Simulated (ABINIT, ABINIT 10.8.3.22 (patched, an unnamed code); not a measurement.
**BeTe (F-43m): bands and cutoff in G0W0 with ABINIT**

Aim: raise bands and screening cutoff together for BeTe (F-43m) and follow gap and time.

Program: ABINIT 10.8.3.22 (patched build). Level of theory: LDA and many-body steps on it, plane waves. Results are calculated unless marked as measured.

The database entry behind the starting cell differs from later determinations by our own check (an axis about 1.5 % short against later determinations), so it need not match the best structure at ambient conditions.

## (1) Starting point

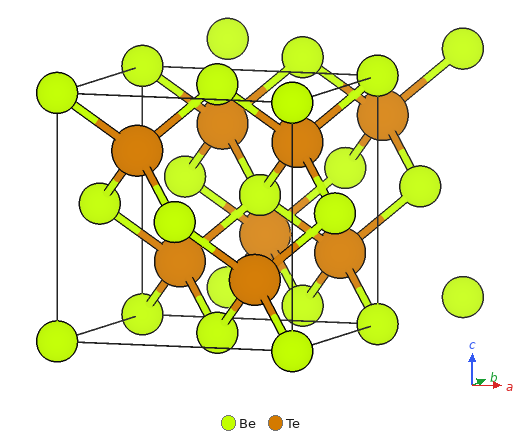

The starting structure, seen slightly off an axis (beryllium green, tellurium orange). 1×2×1 cells are drawn. This picture shows the conventional cell, with its axes. Bonds to atoms that aren't drawn are left out. Some periodic images of atoms are drawn too.

As a file:

```cif
data_structure
_symmetry_space_group_name_H-M 'F-43m'
_symmetry_Int_Tables_number 216
_cell_length_a 5.5400
_cell_length_b 5.5400
_cell_length_c 5.5400
_cell_angle_alpha 90.000
_cell_angle_beta 90.000
_cell_angle_gamma 90.000
_cell_volume 170.03
loop_
_atom_site_label
_atom_site_type_symbol
_atom_site_symmetry_multiplicity
_atom_site_Wyckoff_symbol
_atom_site_fract_x
_atom_site_fract_y
_atom_site_fract_z
_atom_site_occupancy
Be1 Be 4 a 0.00000 0.00000 0.00000 1
Te1 Te 4 d 0.25000 0.25000 0.75000 1
```

The cell and positions come from the Crystallography Open Database and are kept as given unless a step says otherwise. Spin-orbit coupling is left out unless a step names it.

## (2) Empty states on the mesh, 4×4×4 mesh, 85 bands

This step: ABINIT 10.8.3.22 (patched build); DFT, LDA, plane waves, norm-conserving pseudopotentials.

The sums over transitions need many empty states on a uniform mesh; this step solves for them.

Contents of run.abi:

```
acell 3*1.0 Angstrom
rprim 
  -0.000000000000 2.770000000000 2.770000000000
  2.770000000000 -0.000000000000 2.770000000000
  2.770000000000 2.770000000000 -0.000000000000
ntypat 2
znucl 4 52
natom 2
typat 1 2
xred 
  0.000000000000 0.000000000000 0.000000000000
  0.250000000000 0.250000000000 0.250000000000
pp_dirpath "pseudos"
pseudos "Be.upf, Te.upf"
ecut 38
ngkpt 4 4 4
nshiftk 1
shiftk 0 0 0
kptopt 1
chksymbreak 0
iscf -2
irdden 1
istwfk *1
nband 85
nbdbuf 6
tolwfr 1e-09
nstep 60
prtvol 0
indata_prefix "in"
outdata_prefix "out"
tmpdata_prefix "tmp"
```

Launch:

```
> abinit run.abi > log
```

Numbers of over 12 decimals in the logs are rounded to 6 here.

What it wrote:

```text
.Version 10.8.3.22 of ABINIT. v10.8.2 released Aug 2026.

 Symmetries : space group F-4 3 m (#216); Bravais cF (face-center cubic)
[... echo of the input left out ...]
== DATASET  1 ==================================================================
-   mpi_nproc: 1, omp_nthreads: -1 (-1 if OMP is not activated)

--- !DatasetInfo
iteration_state: {dtset: 1, }
dimensions: {natom: 2, nkpt: 8, mband: 85, nsppol: 1, nspinor: 1, nspden: 1, mpw: 3250, }
cutoff_energies: {ecut:  38.0, pawecutdg:  -1.0, }
[...]
2.26744    2.58686    2.58686    2.58686    2.67384    2.67384    2.68820    2.68820
   2.68820    2.71728    2.82200    2.82200    2.82200    2.97222    3.00948    3.00948
   3.00948    3.05354    3.05354    3.06437    3.17384
 prteigrs : prtvol=0 or 1, do not print more k-points.

== END DATASET(S) ==============================================================
================================================================================

 -outvars: echo values of variables after computation  --------
            nband          85
             nkpt           8
          spgroup         216
 [... the other variables as echoed above ...]

 Calculation completed.
```

The job ended after 72 s (1 MPI rank of Intel Xeon Platinum 8259CL at 2.50GHz (Skylake/Cascade Lake), shared host; peak memory 0.1 GiB).

This step gave:

```
gap                                                           : 1.775 eV
k of the valence top                                          : 0, 0, 0
k of the conduction bottom                                    : 0.5, 0.5, 0
least direct gap                                              : 3.600 eV
k points computed                                             : 8
lowest point of the top converged band, above the valence top : 70.0731 eV
```

On this mesh the gap is 1.775 eV.

The density comes from a self-consistent run that is not shown.

## (3) Screening, 4×4×4 mesh, 18 bands, screening to 62.6 eV

The RPA dielectric matrix is built and inverted for each q.

This step: RPA screening on LDA, plane waves, norm-conserving pseudopotentials.

Changes to run.abi since step 2:

```diff
@@ -20,10 +20,11 @@
 chksymbreak 0
-iscf -2
-irdden 1
 istwfk *1
-nband 85
-nbdbuf 6
-tolwfr 1e-09
-nstep 60
-prtvol 0
+occopt 1
+irdwfk 1
+optdriver 3
+nband 18
+ecuteps 2.3
+inclvkb 2
+awtr 1
+symchi 1
 indata_prefix "in"
```

Launch:

```
> abinit run.abi > log
```

What it wrote:

```text
.Version 10.8.3.22 of ABINIT. v10.8.2 released Aug 2026.

 Symmetries : space group F-4 3 m (#216); Bravais cF (face-center cubic)
[... echo of the input left out ...]
== DATASET  1 ==================================================================
-   mpi_nproc: 1, omp_nthreads: -1 (-1 if OMP is not activated)

--- !DatasetInfo
iteration_state: {dtset: 1, }
dimensions: {natom: 2, nkpt: 8, mband: 18, nsppol: 1, nspinor: 1, nspden: 1, mpw: 3250, }
cutoff_energies: {ecut:  38.0, pawecutdg:  -1.0, }
electrons: {nelect:   2.00000000E+01, charge:   0.00000000E+00, occopt:   1.00000000E+00, tsmear:   1.00000000E-02, }

 SCREENING: Calculation of the susceptibility and dielectric matrices

 Based on a program developped by R.W. Godby, V. Olevano, G. Onida, and L. Reining.
 Incorporated in ABINIT by V. Olevano, G.-M. Rignanese, and M. Torrent.
.Using double precision arithmetic ; gwpc =  8

[... cell and pseudopotentials left out ...]
--------------------------------------------------------------------------------

 ==== K-mesh for the wavefunctions ====
 Number of points in the irreducible wedge :     8
[... list of points left out ...]
 Together with 24 symmetry operations and time-reversal symmetry
 yields    64 points in the full Brillouin Zone.

 ==== Q-mesh for the screening function ====
 Number of points in the irreducible wedge :     8
[... list of points left out ...]
 Together with 24 symmetry operations and time-reversal symmetry
 yields    64 points in the full Brillouin Zone.

 setmesh: FFT mesh size selected  =    25x   25x   25
          total number of points  =        15625

 vcoul_init : cutoff-mode = AUXILIARY_FUNCTION
 q-points for optical limit:   1
     1)      0.000010    0.000020    0.000030

- screening: taking advantage of time-reversal symmetry
- Maximum band index for partially occupied states nbvw = 10
- Remaining bands to be divided among processors   nbcw = 8
- Number of bands treated by each node ~8

 Number of electrons calculated from density =   20.0000; Expected =   20.0000
 average of density, n =  0.069721
 r_s =    1.5072
 omega_plasma =   25.4705 [eV]

 calculating chi0 at frequencies [eV] :
  1    0.000000E+00    0.000000E+00
  2    0.000000E+00    2.547051E+01

--------------------------------------------------------------------------------
  q-point number  1        q = ( 0.000000, 0.000000, 0.000000) [r.l.u.]
--------------------------------------------------------------------------------
[... chi0 elements left out ...]
 For q-point:  0.000010 0.000020 0.000030
  dielectric constant =   9.1875
  dielectric constant without local fields =  10.4683

  Average fulfillment of the sum rule on Im[epsilon] for q-point    1 :     13.68  [%]
[... wings left out ...]
  q-point number  2        q = ( 0.250000, 0.000000, 0.000000) [r.l.u.]
--------------------------------------------------------------------------------
[... chi0 elements left out ...]
  Average fulfillment of the sum rule on Im[epsilon] for q-point    2 :     37.50  [%]

 [... 6 further q-points ...]
```

The job ended after 6.1 s (1 MPI rank; peak memory 0.18 GiB).

Numbers from this step:

```
ε∞ with local fields, on this mesh, along the program's q direction : 9.188
the same without local fields                                       : 10.47
plasma frequency                                                    : 25.47 eV
plane waves in the screening matrix                                 : 59
```

Local fields lower ε∞ by 12 %. On a Γ-centred mesh this coarse the value itself is usually too large, while a short band sum pulls it down.

## (4) 18 bands, 62.6 eV

The self-energy is evaluated for the states that the input lists, and the levels follow from it, in one-shot runs by the linearised quasiparticle equation.

This step: G0W0 on LDA, plane waves, norm-conserving pseudopotentials.

Changes to run.abi since step 3:

```diff
@@ -23,8 +23,17 @@
 irdwfk 1
-optdriver 3
+optdriver 4
 nband 18
+gwcalctyp 0
+ecutsigx 38
+symsigma 1
+nkptgw 2
+kptgw 
+  0.0000000000 0.0000000000 0.0000000000
+  0.5000000000 0.5000000000 0.0000000000
+bdgw 
+  8 13
+  9 12
 ecuteps 2.3
-inclvkb 2
-awtr 1
-symchi 1
+irdscr 1
+ppmodel 1
 indata_prefix "in"
```

Launch:

```
> abinit run.abi > log
```

What it wrote:

```text
.Version 10.8.3.22 of ABINIT. v10.8.2 released Aug 2026.

 Symmetries : space group F-4 3 m (#216); Bravais cF (face-center cubic)
[... echo of the input left out ...]
== DATASET  1 ==================================================================
-   mpi_nproc: 1, omp_nthreads: -1 (-1 if OMP is not activated)

--- !DatasetInfo
iteration_state: {dtset: 1, }
dimensions: {natom: 2, nkpt: 8, mband: 18, nsppol: 1, nspinor: 1, nspden: 1, mpw: 3250, }
cutoff_energies: {ecut:  38.0, pawecutdg:  -1.0, }
electrons: {nelect:   2.00000000E+01, charge:   0.00000000E+00, occopt:   1.00000000E+00, tsmear:   1.00000000E-02, }

 SIGMA: Calculation of the GW corrections

 Based on a program developped by R.W. Godby, V. Olevano, G. Onida, and L. Reining.
 Incorporated in ABINIT by V. Olevano, G.-M. Rignanese, and M. Torrent.
.Using double precision arithmetic ; gwpc =  8

[... cell and pseudopotentials left out ...]
--------------------------------------------------------------------------------

 ==== K-mesh for the wavefunctions ====
 Number of points in the irreducible wedge :     8
[... list of points left out ...]
 Together with 24 symmetry operations and time-reversal symmetry
 yields    64 points in the full Brillouin Zone.

 ==== Q-mesh for screening function ====
 Number of points in the irreducible wedge :     8
[... list of points left out ...]
 Together with 24 symmetry operations and time-reversal symmetry
 yields    64 points in the full Brillouin Zone.

 vcoul_init : cutoff-mode = AUXILIARY_FUNCTION
 q-points for optical limit:   1
     1)      0.000010    0.000020    0.000030
 setmesh: FFT mesh size selected  =    45x   45x   45
          total number of points  =        91125

 Number of electrons calculated from density =   20.0000; Expected =   20.0000
 average of density, n =  0.069721
 r_s =    1.5072
 omega_plasma =   25.4705 [eV]

 === KS Band Gaps ===
  >>>> For spin  1
   Minimum direct gap =   3.6005 [eV], located at k-point      :   0.0000  0.0000  0.0000
   Fundamental gap    =   1.7748 [eV], Top of valence bands at :   0.0000  0.0000  0.0000
                                       Bottom of conduction at :   0.5000  0.5000  0.0000
 SIGMA fundamental parameters:
 PLASMON POLE MODEL  1
 number of plane-waves for SigmaX                 3143
 number of plane-waves for SigmaC and W             59
 number of plane-waves for wavefunctions          3143
 number of bands                                    18
 number of independent spin polarizations            1
 number of spinorial components                      1
 number of k-points in IBZ                           8
 number of q-points in IBZ                           8
 number of symmetry operations                      24
 number of k-points in BZ                           64
 number of q-points in BZ                           64
 number of frequencies for dSigma/dE                 9
 frequency step for dSigma/dE [eV]                0.25
 number of omega for Sigma on real axis              0
 max omega for Sigma on real axis  [eV]           0.00
 zcut for avoiding poles [eV]                     0.10

 EPSILON^-1 parameters (SCR file):
 dimension of the eps^-1 matrix on file             59
 dimension of the eps^-1 matrix used                59
 number of plane-waves for wavefunctions          3143
 number of bands                                    18
 number of q-points in IBZ                           8
 number of frequencies                               2
 number of real frequencies                          1
 number of imag frequencies                          1

 matrix elements of self-energy operator (all in [eV])

 Perturbative Calculation

--- !SelfEnergy_ee
iteration_state: {dtset: 1, }
kpoint     : [   0.000,    0.000,    0.000, ]
spin       : 1
KS_gap     :    3.600
QP_gap     :    5.396
Delta_QP_KS:    1.795
data: !SigmaeeData |
     Band     E0 <VxcDFT>   SigX SigC(E0)      Z dSigC/dE  Sig(E)    E-E0       E
        8   4.477 -12.924 -15.485   2.479   0.818  -0.223 -12.991  -0.067   4.410
        9   4.477 -12.924 -15.485   2.479   0.818  -0.223 -12.991  -0.067   4.410
       10   4.477 -12.924 -15.485   2.479   0.818  -0.223 -12.991  -0.067   4.410
       11   8.077 -10.658  -5.759  -2.773   0.813  -0.230  -8.930   1.728   9.806
       12   8.077 -10.658  -5.759  -2.773   0.813  -0.230  -8.930   1.728   9.806
       13   8.077 -10.658  -5.759  -2.773   0.813  -0.230  -8.930   1.728   9.806

--- !SelfEnergy_ee
iteration_state: {dtset: 1, }
kpoint     : [   0.500,    0.500,    0.000, ]
spin       : 1
KS_gap     :    4.592
QP_gap     :    6.112
Delta_QP_KS:    1.520
data: !SigmaeeData |
     Band     E0 <VxcDFT>   SigX SigC(E0)      Z dSigC/dE  Sig(E)    E-E0       E
        9   1.660 -11.681 -14.969   2.971   0.792  -0.262 -11.933  -0.251   1.409
       10   1.660 -11.681 -14.969   2.971   0.792  -0.262 -11.933  -0.251   1.409
       11   6.252  -9.265  -4.980  -2.748   0.825  -0.212  -7.996   1.269   7.521
       12   7.107  -9.984  -5.491  -2.740   0.820  -0.220  -8.548   1.436   8.543

== END DATASET(S) ==============================================================
================================================================================

 -outvars: echo values of variables after computation  --------
           etotal      0.0000000000E+00
            nband          18
             nkpt           8
          spgroup         216
 [... the other variables as echoed above ...]

 Calculation completed.
```

The job ended after 5 s (1 MPI rank; peak memory 0.23 GiB).

Numbers from this step:

```yaml
g0w0_gap_on_the_points_computed: 3.111 eV
starting_gap_on_the_mesh: 1.775 eV
k_of_the_valence_top: 0, 0, 0
k_of_the_conduction_bottom: 0.5, 0.5, 0
z_at_the_valence_top: 0.818
z_at_the_conduction_bottom: 0.825
least_direct_g0w0_gap_on_the_computed_points: 5.396 eV
```

The gap on the mesh goes from 1.77 eV to 3.11 eV, a correction of +1.34 eV.

## (5) Screening, 4×4×4 mesh, 38 bands, screening to 114.3 eV

This step: RPA screening on LDA, plane waves, norm-conserving pseudopotentials.

Changes to run.abi since step 4:

```diff
@@ -23,17 +23,8 @@
 irdwfk 1
-optdriver 4
-nband 18
-gwcalctyp 0
-ecutsigx 38
-symsigma 1
-nkptgw 2
-kptgw 
-  0.0000000000 0.0000000000 0.0000000000
-  0.5000000000 0.5000000000 0.0000000000
-bdgw 
-  8 13
-  9 12
-ecuteps 2.3
-irdscr 1
-ppmodel 1
+optdriver 3
+nband 38
+ecuteps 4.2
+inclvkb 2
+awtr 1
+symchi 1
 indata_prefix "in"
```

Launch:

```
> abinit run.abi > log
```

What it wrote:

```text
.Version 10.8.3.22 of ABINIT. v10.8.2 released Aug 2026.

 Symmetries : space group F-4 3 m (#216); Bravais cF (face-center cubic)
[... echo of the input left out ...]
== DATASET  1 ==================================================================
-   mpi_nproc: 1, omp_nthreads: -1 (-1 if OMP is not activated)

--- !DatasetInfo
iteration_state: {dtset: 1, }
dimensions: {natom: 2, nkpt: 8, mband: 38, nsppol: 1, nspinor: 1, nspden: 1, mpw: 3250, }
cutoff_energies: {ecut:  38.0, pawecutdg:  -1.0, }
electrons: {nelect:   2.00000000E+01, charge:   0.00000000E+00, occopt:   1.00000000E+00, tsmear:   1.00000000E-02, }

 SCREENING: Calculation of the susceptibility and dielectric matrices

 Based on a program developped by R.W. Godby, V. Olevano, G. Onida, and L. Reining.
 Incorporated in ABINIT by V. Olevano, G.-M. Rignanese, and M. Torrent.
.Using double precision arithmetic ; gwpc =  8

[... cell and pseudopotentials left out ...]
--------------------------------------------------------------------------------

 ==== K-mesh for the wavefunctions ====
 Number of points in the irreducible wedge :     8
[... list of points left out ...]
 Together with 24 symmetry operations and time-reversal symmetry
 yields    64 points in the full Brillouin Zone.

 ==== Q-mesh for the screening function ====
 Number of points in the irreducible wedge :     8
[... list of points left out ...]
 Together with 24 symmetry operations and time-reversal symmetry
 yields    64 points in the full Brillouin Zone.

 setmesh: FFT mesh size selected  =    27x   27x   27
          total number of points  =        19683

 vcoul_init : cutoff-mode = AUXILIARY_FUNCTION
 q-points for optical limit:   1
     1)      0.000010    0.000020    0.000030

- screening: taking advantage of time-reversal symmetry
- Maximum band index for partially occupied states nbvw = 10
- Remaining bands to be divided among processors   nbcw = 28
- Number of bands treated by each node ~28

 Number of electrons calculated from density =   20.0000; Expected =   20.0000
 average of density, n =  0.069721
 r_s =    1.5072
 omega_plasma =   25.4705 [eV]

 calculating chi0 at frequencies [eV] :
  1    0.000000E+00    0.000000E+00
  2    0.000000E+00    2.547051E+01

--------------------------------------------------------------------------------
  q-point number  1        q = ( 0.000000, 0.000000, 0.000000) [r.l.u.]
--------------------------------------------------------------------------------
[... chi0 elements left out ...]
 For q-point:  0.000010 0.000020 0.000030
  dielectric constant =   9.2587
  dielectric constant without local fields =  10.5380

  Average fulfillment of the sum rule on Im[epsilon] for q-point    1 :     43.36  [%]
[... wings left out ...]
  q-point number  2        q = ( 0.250000, 0.000000, 0.000000) [r.l.u.]
--------------------------------------------------------------------------------
[... chi0 elements left out ...]
  Average fulfillment of the sum rule on Im[epsilon] for q-point    2 :     60.95  [%]

 [... 6 further q-points ...]
```

The job ended after 20 s (1 MPI rank; peak memory 0.19 GiB).

Numbers from this step:

```yaml
eps_infinity_with_local_fields_on_this_mesh_along_the_program_s_q_direction: 9.259
the_same_without_local_fields: 10.54
plasma_frequency: 25.47 eV
plane_waves_in_the_screening_matrix: 113
```

(Part 1 of 2 ends here.)

[Paths, hosts, dates, memory and timing lines, banners, echoed tables and standing remarks are left out of the program output.]

[Logs are printed without paths, hosts, clocks, repeated set-up lines and the standing remarks that a program may print on its own settings, such as how far it seeks lower states.]

[Runs of the session that timed out or met a known fault of the program may be left out.]

[Hosts, paths, dates, database ids (printed as entryN), source tags and the programs' standing remarks are cut or masked in the printed files.]

[G0W0 gaps are taken among the corrected bands and points alone; a level outside them can change the order at an edge.]

[Where the unnamed code stands beside ABINIT at settings called matched, ABINIT's density can come from a denser mesh and the files from another edition; pairs whose starting gaps differed by over 0.03 eV were left out, so agreement reads better than it is.]
